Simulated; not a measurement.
# Mg₂H (doublet): wave-function methods side by side at angle Mg2–Mg1–H3 = 159.5°, cc-pVDZ, part 2 of 2

Gaussian basis; cc-pVDZ, core rule «outside noble gas», up to 10 orbitals frozen. The steps go on from the part before.

### 8 CCSDT(Q) on UHF

in.yaml

```yaml
crystal:
  periodic: [false, false, false]
  atoms:
    - {symbol: Mg, position_ang: [-0.283766, 0.000000, 0.430477]}
    - {symbol: Mg, position_ang: [0.258647, 0.000000, -2.569106]}
    - {symbol: H, position_ang: [0.025118, 0.000000, 2.138628]}
basis:
  gaussian: {orbitals: cc-pVDZ}
magnetization: {spin_polarized: true, initial_magnetization: 1}
correlation: {method: ccsdt_q, electrons: outside_noble_gas}
```

Run with:

```bash
$ dft run in.yaml --threads 1 --pin off --events-out ev --progress --plain --max-ram 2393MiB
```

Output, shortened:

```text
Functional definition: HF
  name "HF"
  cite "Fock, Z. Phys. 61, 126 (1930) doi:10.1007/BF01340294"
  parent pbe
[...]
724 factors; integrals over basis functions are off by at most 1.3e-7 eV
[...]
mean field -10878.13037883 eV, -399.7639179604 hartree, gradient 2.5e-6 eV, S^2 0.813156; 11 other end points of the search recorded, 0 dependent functions left out
determinant -10878.13037883 eV, -399.7639179604 hartree, with singles and doubles -10880.05963083 eV, -399.8348166637 hartree
determinant -10876.71493357 eV, -399.7119013066 hartree, with singles and doubles -10878.84379930 eV, -399.7901356791 hartree
determinant -10876.71215200 eV, -399.7117990858 hartree, with singles and doubles -10878.73557523 eV, -399.7861585179 hartree
determinant -10875.30974546 eV, -399.6602615960 hartree, with singles and doubles -10877.35571314 eV, -399.7354495215 hartree
determinant -10875.11622770 eV, -399.6531499493 hartree, with singles and doubles -10877.37688709 eV, -399.7362276498 hartree
determinant -10875.02454134 eV, -399.6497805380 hartree, with singles and doubles -10877.10062648 eV, -399.7260752595 hartree
10 core orbitals not correlated: weight in the atoms' cores, before any rotation towards them, 1.000 or more for the frozen orbitals, at most 0.000 for the correlated occupied ones
reference -10878.13037883 eV, -399.7639179604 hartree; 3, 2 occupied and 28, 29 virtual orbitals, 724 factors
second order -1.33003404 eV of doubles, -0.00000000 eV of singles
cycle   1  -1.68795828 eV  change   -3.6e-1 eV  update   7.5e-2
[...]
cycle  21  -1.98267732 eV  change    8.4e-8 eV  update   5.2e-7
perturbative correction -0.00122408 eV, -0.0000449842 hartree
Total energy: -10880.11428023 eV, -399.8368249920 hartree
```

Run time: 6 s. Hardware: 1 thread of Arm Neoverse V1, shared host.

From the report: ⟨S²⟩ of the determinant 0.813 (pure doublet: 0.75); correlation -1.9839 eV; T1 0.036; largest double amplitude 0.07.

### 9 CASSCF and MRCISD+Q, 3 electrons in 3 orbitals

in.yaml: that of step 8 with these lines changed.

```diff
@@ -8,3 +8,3 @@
   gaussian: {orbitals: cc-pVDZ}
-magnetization: {spin_polarized: true, initial_magnetization: 1}
-correlation: {method: ccsdt_q, electrons: outside_noble_gas}
+magnetization: {spin_polarized: false, initial_magnetization: 1}
+correlation: {method: fic_mrcisd_q, electrons: outside_noble_gas, active_space: {window: {electrons: 3, orbitals: 3}}}
```

Launched as before.

Output, shortened:

```text
Functional definition: HF
  name "HF"
  cite "Fock, Z. Phys. 61, 126 (1930) doi:10.1007/BF01340294"
  parent pbe
[...]
370 factors; integrals over basis functions are off by at most 1.1e-3 eV
[...]
mean field -10878.01477849 eV, -399.7596697264 hartree, gradient 2.0e-6 eV, S^2 0.750000; 4 other end points of the search recorded, 0 dependent functions left out
reference -10878.01477849 eV, -399.7596697264 hartree; 13, 12 occupied and 28, 29 virtual orbitals, 370 factors
state -10878.43250156 eV, -399.7750207658 hartree
contracted CI cycle   1: correlation 0.00000000 eV, 0.0000000000 hartree, residual 6.76e0 eV
contracted CI cycle   2: correlation -1.44926470 eV, -0.0532594954 hartree, residual 1.46e0 eV
contracted CI cycle   3: correlation -1.53751168 eV, -0.0565025121 hartree, residual 5.51e-1 eV
[...]
contracted CI cycle   3: correlation -1.62953725 eV, -0.0598843895 hartree, residual 5.84e-1 eV
contracted CI cycle   4: correlation -1.64370723 eV, -0.0604051267 hartree, residual 2.47e-1 eV
contracted CI cycle   5: correlation -1.64566628 eV, -0.0604771202 hartree, residual 8.26e-2 eV
contracted CI cycle   6: correlation -1.64594185 eV, -0.0604872474 hartree, residual 3.81e-2 eV
contracted CI cycle   7: correlation -1.64598990 eV, -0.0604890131 hartree, residual 1.29e-2 eV
contracted CI cycle   8: correlation -1.64599607 eV, -0.0604892399 hartree, residual 5.40e-3 eV
contracted CI cycle   9: correlation -1.64599714 eV, -0.0604892794 hartree, residual 2.18e-3 eV
contracted CI cycle  10: correlation -1.64599731 eV, -0.0604892854 hartree, residual 8.51e-4 eV
state -10878.33633761 eV, -399.7714868059 hartree; corrected -10880.11108510 eV, -399.8367075733 hartree
state -10878.43250156 eV, -399.7750207658 hartree; corrected -10880.12739321 eV, -399.8373068854 hartree
Total energy: -10880.12739321 eV, -399.8373068854 hartree
```

It took 1.3 s on 1 thread of Arm Neoverse V1, shared host.

From the report: 9 determinants; active occupations 1.97, 1.00, 0.03.

### 10 CASSCF and NEVPT2, 3 electrons in 3 orbitals

in.yaml: that of step 9 with these lines changed.

```diff
@@ -9,2 +9,2 @@
 magnetization: {spin_polarized: false, initial_magnetization: 1}
-correlation: {method: fic_mrcisd_q, electrons: outside_noble_gas, active_space: {window: {electrons: 3, orbitals: 3}}}
+correlation: {method: sc_nevpt2, electrons: outside_noble_gas, active_space: {window: {electrons: 3, orbitals: 3}}}
```

The command is unchanged.

Output, shortened:

```text
Functional definition: HF
  name "HF"
  cite "Fock, Z. Phys. 61, 126 (1930) doi:10.1007/BF01340294"
  parent pbe
[...]
370 factors; integrals over basis functions are off by at most 1.1e-3 eV
[...]
mean field -10878.01477849 eV, -399.7596697264 hartree, gradient 2.0e-6 eV, S^2 0.750000; 4 other end points of the search recorded, 0 dependent functions left out
reference -10878.01477849 eV, -399.7596697264 hartree; 13, 12 occupied and 28, 29 virtual orbitals, 370 factors
state -10878.43250156 eV, -399.7750207658 hartree
state -10878.43250156 eV, -399.7750207658 hartree; corrected -10879.47702544 eV, -399.8134063106 hartree
state -10878.33633761 eV, -399.7714868059 hartree
state -10878.33633761 eV, -399.7714868059 hartree; corrected -10879.44283957 eV, -399.8121500031 hartree
state -10878.43250156 eV, -399.7750207658 hartree; corrected -10879.47702544 eV, -399.8134063106 hartree
Total energy: -10879.47702544 eV, -399.8134063106 hartree
```

It took 1.1 s on 1 thread of Arm Neoverse V1, shared host.

From the report: 9 determinants; active occupations 1.97, 1.00, 0.03.

### 11 Full CI

in.yaml: that of step 10 with these lines changed.

```diff
@@ -9,2 +9,2 @@
 magnetization: {spin_polarized: false, initial_magnetization: 1}
-correlation: {method: sc_nevpt2, electrons: outside_noble_gas, active_space: {window: {electrons: 3, orbitals: 3}}}
+correlation: {method: fci, electrons: outside_noble_gas}
```

The command is unchanged.

Output, shortened:

```text
Functional definition: HF
  name "HF"
  cite "Fock, Z. Phys. 61, 126 (1930) doi:10.1007/BF01340294"
  parent pbe
[...]
724 factors; integrals over basis functions are off by at most 1.3e-7 eV
[...]
mean field -10878.01482086 eV, -399.7596712834 hartree, gradient 2.0e-6 eV, S^2 0.750000; 4 other end points of the search recorded, 0 dependent functions left out
[...]
10 core orbitals not correlated: weight in the atoms' cores, before any rotation towards them, 1.000 or more for the frozen orbitals, at most 0.000 for the correlated occupied ones
reference -10878.01482086 eV, -399.7596712834 hartree; 3, 2 occupied and 28, 29 virtual orbitals, 724 factors
state -10880.11437281 eV, -399.8368283943 hartree
Total energy: -10880.11437281 eV, -399.8368283943 hartree
```

Run time: 11 s. Hardware: 1 thread of Arm Neoverse V1, shared host.

From the report: 1,050,918 determinants, symmetry A'.

### 12 Natural occupations

Natural occupations of the FCI state about the gap (report; correlated orbitals 1 to 10): 1.945, 1.876, 0.976, 0.043, 0.037, 0.037, 0.019, 0.014, 0.014, 0.009. The count of effectively unpaired electrons, Σ n²(2 − n)², is 1.09; a single determinant of this spin has 1.

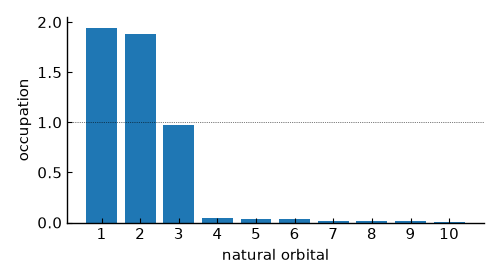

Natural occupations of the FCI state.

### 13 Misses and costs

The yardstick is full CI for this spin, exact in this basis with these frozen cores. Rows without a time are mean-field rows or come out of runs for another level: lower rungs of the coupled-cluster runs, CASSCF and MRCISD of the multireference runs, or the Hartree-Fock search. The times of RCCSD(T), UCCSD(T) include forces.

Differences are taken before rounding.

```tsv
method	energy from the lowest ROHF (meV)	from FCI (meV)	time
ROHF	0.0	+2099.6	
UHF	-115.6	+1984.0	
RMP2	-1426.9	+672.7	
UMP2	-1445.6	+654.0	
CISD	-1943.2	+156.4	0.6 s
RCCSD	-2036.4	+63.2	
UCCSD	-2045.2	+54.4	
RCCSD(T)	-2079.6	+20.0	2.3 s
UCCSD(T)	-2081.2	+18.4	2.4 s
BCCD(T)	-2081.0	+18.6	1.7 s
RCCSDT	-2097.5	+2.1	
UCCSDT	-2098.3	+1.3	
RCCSDT(Q)	-2099.0	+0.6	6 s
UCCSDT(Q)	-2099.5	+0.1	6 s
CASSCF pair	-417.7	+1681.9	
NEVPT2 pair	-1462.2	+637.3	1.1 s
MRCISD pair	-1970.5	+129.1	
MRCISD+Q pair	-2112.6	-13.0	1.3 s
FCI	-2099.6	0	11 s
```

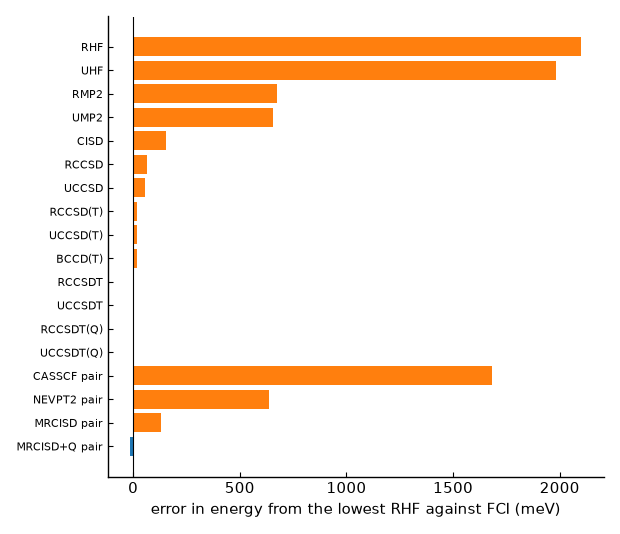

Deviations from FCI, method by method.

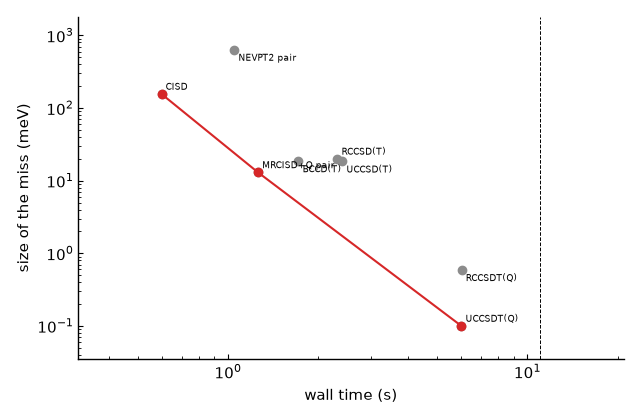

Accuracy for the time spent; red marks the levels that beat every quicker one drawn (of those quicker than the yardstick), and the dashed line is the time of FCI. Misses under 0.1 meV are drawn at that value. Times are from a shared host.

### 14 What came out

What follows sums up all 2 parts.

```
                         quantity                                                                             value
          FCI from the ROHF energy                                                                        -2.0996 eV
                    RMP2 from FCI                                                                        +672.7 meV
                    UMP2 from FCI                                                                        +654.0 meV
                   RCCSD from FCI                                                                         +63.2 meV
                RCCSD(T) from FCI                                                                         +20.0 meV
                UCCSD(T) from FCI                                                                         +18.4 meV
               RCCSDT(Q) from FCI                                                                          +0.6 meV
               UCCSDT(Q) from FCI                                                                          +0.1 meV
             NEVPT2 pair from FCI                                                                        +637.3 meV
           MRCISD+Q pair from FCI                                                                         -13.0 meV
levels within 1 kcal/mol (43 meV)  RCCSD(T), UCCSD(T), BCCD(T), RCCSDT, UCCSDT, RCCSDT(Q), UCCSDT(Q), MRCISD+Q pair
                    T1 diagnostic                                                                             0.057
   effectively unpaired electrons                                                                              1.09
```

In words: RCCSD(T) lands +20.0 meV from the yardstick (1.0 % of the correlation energy). MRCISD+Q pair falls below full CI: the +Q correction isn't variational, and the cores differ from full CI's. The occupations are near whole numbers, but T1 = 0.057 shows that the orbitals relax strongly. Of the multireference levels listed MRCISD+Q pair comes nearest in total energy (-13.0 meV), which doesn't show that its space is the better one. These misses are within one basis, not against nature; the frozen cores of restricted and unrestricted runs differ, which can shift their rows.

Levels on UHF freeze UHF's core orbitals, full CI those of ROHF, so the U rows can settle a little off it for that reason alone.

With open shells the CI space here admits some higher excitations, so it is larger than plain CISD.

UCCSDT(Q) reaches 0.1 meV from the reference in 6 s, where FCI took 11 s; the quickest level in the cost chart, CISD, takes 0.6 s and misses by 156.4 meV.
